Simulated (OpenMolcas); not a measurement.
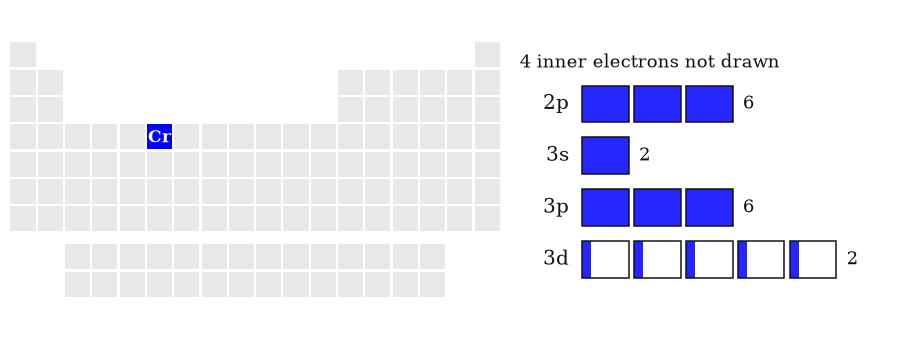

**Figure 1.** Left, the place of chromium in the periodic table; right, the outer shells of the leading configuration of the lowest level: a box for each of the 2l + 1 orbitals, shaded by the share of the shell that is filled, with the electron count at the right.

## Cr⁴⁺: multiconfigurational calculation

Cr⁴⁺, among 3 point charges of −2 e at 1.97 Å, trigonal planar (D3h), whose field is part of the energies. Computed at this level: state-averaged SS-CASPT2, IPEA shift 0.25, imaginary shift 0.1 hartree, closed shells 3s 3p correlated, active space 2 electrons in the shell 3d, basis ANO-RCC-VTZP, DKH2 scalar Hamiltonian, spin-orbit coupling by RASSI with atomic mean-field integrals (OpenMolcas).

Input:
```
&GATEWAY
Coord
1

Cr 0.0 0.0 0.0
Basis=ANO-RCC-VTZP
Group=NoSym
NoMove
AngMom=0.0 0.0 0.0
AMFI
XField
3 Angstrom 0
1.970000 0.000000 0.000000 -2.000000
-0.985000 1.706070 0.000000 -2.000000
-0.985000 -1.706070 0.000000 -2.000000
&SEWARD
&RASSCF
FileOrb=start.orb
Symmetry=1
Spin=3
nActEl=2 0 0
Inactive=9
Ras2=5
CIRoot=10 10 1
SDav=10
CIMx=300
Iter=120 100
PrWF=0.3
OrbListing=Nothing
MaxOrb=0
>>> COPY $Project.JobIph JOB001
&RASSCF
FileOrb=start.orb
Symmetry=1
Spin=1
nActEl=2 0 0
Inactive=9
Ras2=5
CIRoot=15 15 1
SDav=15
CIMx=300
Iter=120 100
PrWF=0.3
OrbListing=Nothing
MaxOrb=0
>>> COPY $Project.JobIph JOB002
&RASSI
NrOfJobIphs=2 10 15
1 2 3 4 5 6 7 8 9 10
1 2 3 4 5 6 7 8 9 10 11 12 13 14 15
IphNames
JOB001
JOB002
EJob
SpinOrbit
DIPRint=1.0
SOCoupling=1000.0
Subsets=2
Property=9
'ANGMOM' 1 'ANGMOM' 2 'ANGMOM' 3 'MLTPL  1' 1 'MLTPL  1' 2 'MLTPL  1' 3
'AMFI' 1 'AMFI' 2 'AMFI' 3
SOProperty=3
'ANGMOM' 1 'ANGMOM' 2 'ANGMOM' 3
>>> COPY JOB001 $Project.JobIph
&CASPT2
Multistate=10 1 2 3 4 5 6 7 8 9 10
NoMult
Frozen=5
IPEA=0.25
Imaginary=0.1
MaxIter=60
WThr=0.0 0.3 0.05
PrWF=0.5
NoMix
>>> COPY JOB002 $Project.JobIph
&CASPT2
Multistate=15 1 2 3 4 5 6 7 8 9 10 11 12 13 14 15
NoMult
Frozen=5
IPEA=0.25
Imaginary=0.1
MaxIter=60
WThr=0.0 0.3 0.05
PrWF=0.5
NoMix
```

The file start.orb holds starting orbitals from an earlier step. A driver script formed the levels outside the program, from RASSI's spin-orbit matrix and the CASPT2 energies (for multi-state variants, the effective Hamiltonian), averaged over the components of each term or state. The log and the time are those of the CASPT2 step.

Run as:
```bash
OMP_NUM_THREADS=1 MOLCAS_MEM=1689 MOLCAS_PROJECT=a pymolcas a.inp > a.log  # once for each step of the input, in one work folder
```

The program's output (extracts):
```
--- CASPT2 ---
Orbital specifications:
      -----------------------

      Symmetry species                           1
                                                 a
      Frozen orbitals                            5
      Inactive orbitals                          4
      Active orbitals                            5
      Secondary orbitals                        45
      Deleted orbitals                           0
      Number of basis functions                 59
Type of calculation                        SS-CASPT2
      Fock operator                              state-specific
      IPEA shift                                 0.25
      Real shift                                 0.00
      Imaginary shift                            0.10
      The input orbitals will be transformed to quasi-canonical
Reference energy:       -1052.4702829664
      E2 (Non-variational):      -0.3001011344
      Shift correction:          -0.0000619086
      E2 (Variational):          -0.3001630431
      Total energy:           -1052.7704460095
      Residual norm:              0.0000001122
      Reference weight:           0.96177
      Contributions to the CASPT2 correlation energy
      Active & Virtual Only:         -0.0056991602
      One Inactive Excited:          -0.1099114813
      Two Inactive Excited:          -0.1844904929
Reference energy:       -1052.4661180620
      E2 (Non-variational):      -0.3022808540
      Shift correction:          -0.0000640017
      E2 (Variational):          -0.3023448557
      Total energy:           -1052.7684629177
      Residual norm:              0.0000002766
      Reference weight:           0.96111
      Contributions to the CASPT2 correlation energy
      Active & Virtual Only:         -0.0059535779
      One Inactive Excited:          -0.1111007319
      Two Inactive Excited:          -0.1852265442
::    CASPT2 Root  1     Total energy:  -1052.77044601
::    CASPT2 Root  2     Total energy:  -1052.76846292
::    CASPT2 Root  3     Total energy:  -1052.76846297
::    CASPT2 Root  4     Total energy:  -1052.75224801
::    CASPT2 Root  5     Total energy:  -1052.75254404
::    CASPT2 Root  6     Total energy:  -1052.75018793
::    CASPT2 Root  7     Total energy:  -1052.75017462
::    CASPT2 Root  8     Total energy:  -1052.69532698
::    CASPT2 Root  9     Total energy:  -1052.69532689
::    CASPT2 Root 10     Total energy:  -1052.64993321
--- CASPT2 ---
Orbital specifications:
      -----------------------

      Symmetry species                           1
                                                 a
      Frozen orbitals                            5
      Inactive orbitals                          4
      Active orbitals                            5
      Secondary orbitals                        45
      Deleted orbitals                           0
      Number of basis functions                 59
Type of calculation                        SS-CASPT2
      Fock operator                              state-specific
      IPEA shift                                 0.25
      Real shift                                 0.00
      Imaginary shift                            0.10
      The input orbitals will be transformed to quasi-canonical
Reference energy:       -1052.3950410737
      E2 (Non-variational):      -0.3145962981
      Shift correction:          -0.0000714697
      E2 (Variational):          -0.3146677678
      Total energy:           -1052.7097088415
      Residual norm:              0.0000001851
      Reference weight:           0.95844
      Contributions to the CASPT2 correlation energy
      Active & Virtual Only:         -0.0133522848
      One Inactive Excited:          -0.1091816600
      Two Inactive Excited:          -0.1920623533
Reference energy:       -1052.3950410736
      E2 (Non-variational):      -0.3147586559
      Shift correction:          -0.0000716088
      E2 (Variational):          -0.3148302647
      Total energy:           -1052.7098713383
      Residual norm:              0.0000001915
      Reference weight:           0.95839
      Contributions to the CASPT2 correlation energy
      Active & Virtual Only:         -0.0133545176
      One Inactive Excited:          -0.1092042110
      Two Inactive Excited:          -0.1921999273
::    CASPT2 Root  1     Total energy:  -1052.70970884
::    CASPT2 Root  2     Total energy:  -1052.70987134
::    CASPT2 Root  3     Total energy:  -1052.69995595
::    CASPT2 Root  4     Total energy:  -1052.70441974
::    CASPT2 Root  5     Total energy:  -1052.70441973
::    CASPT2 Root  6     Total energy:  -1052.67778269
::    CASPT2 Root  7     Total energy:  -1052.67389523
::    CASPT2 Root  8     Total energy:  -1052.67389527
::    CASPT2 Root  9     Total energy:  -1052.66582507
::    CASPT2 Root 10     Total energy:  -1052.66605660
::    CASPT2 Root 11     Total energy:  -1052.64975976
::    CASPT2 Root 12     Total energy:  -1052.64974252
::    CASPT2 Root 13     Total energy:  -1052.61404825
::    CASPT2 Root 14     Total energy:  -1052.61397271
::    CASPT2 Root 15     Total energy:  -1052.51509657
```

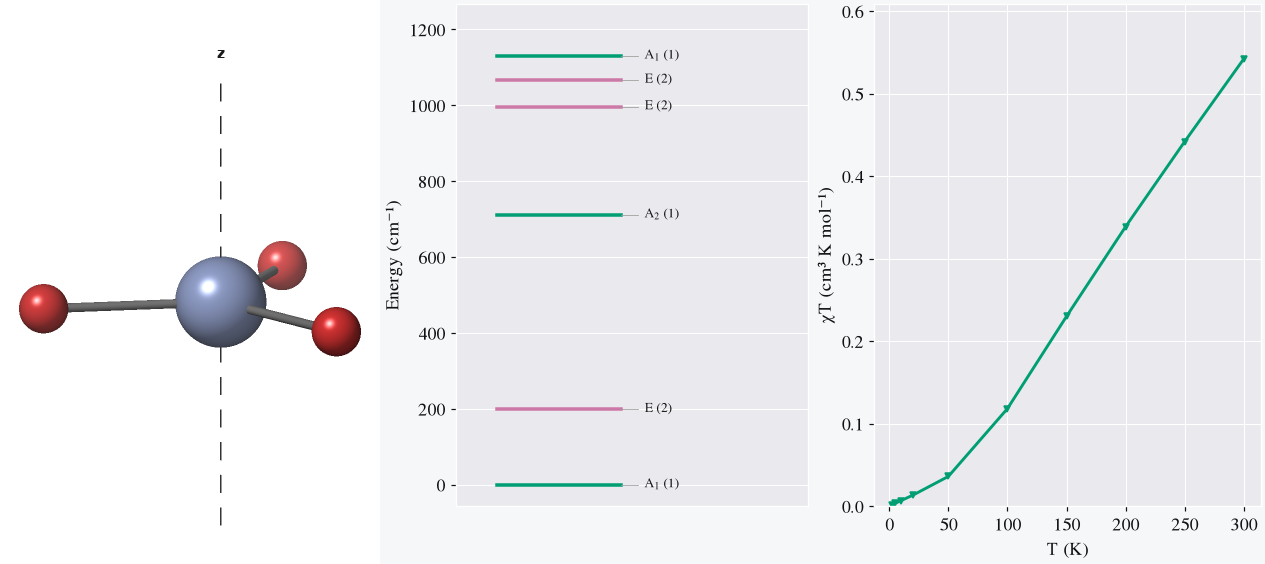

**Figure 2.** Cr⁴⁺ (3d²) among 3 point charges of −2 e at 1.97 Å, arranged as: trigonal planar (D3h), with its levels and susceptibility. Labels give the representation in O, Td, D4 or D3 as the site allows (double group for half-integer spin) where it could be assigned and, in brackets, the degeneracy; spin-free states, where drawn, share the zero of the spin-orbit levels. Powder susceptibility by Van Vleck's formula. The ground level is A₁, non-degenerate, 100 % from states of spin multiplicity 3. The next level lies at 198 cm⁻¹ (E). χT is close to 0 cm³ K mol⁻¹ at 2 K and 0.542 at 300 K, an effective moment of 2.08 μB.

Summary:

```
                                 quantity                                                                 value
                                  outcome                                                             converged
      energy of the lowest spin-free term                                                   −1052.77045 hartree
    energy of the lowest spin-orbit level                                                   −1052.77245 hartree
                CASPT2 correlation energy                                                       −0.3002 hartree
largest spread among components of a term                                                             65.0 cm⁻¹
                  lowest reference weight                                                                 0.953
                                 hardware  1 thread of Arm Neoverse V1, 24 GiB of memory available, shared host
                                wall time                                                                 5.9 s
```

Notes:

The components of ³E, which symmetry makes degenerate, are split by 65 cm⁻¹ in CASPT2, and those of 1 more by over 50 cm⁻¹. This is an artefact; the levels of such states rest on averages and are uncertain by about as much. Limits: point charges lack covalency, field too small at true ligand charges.
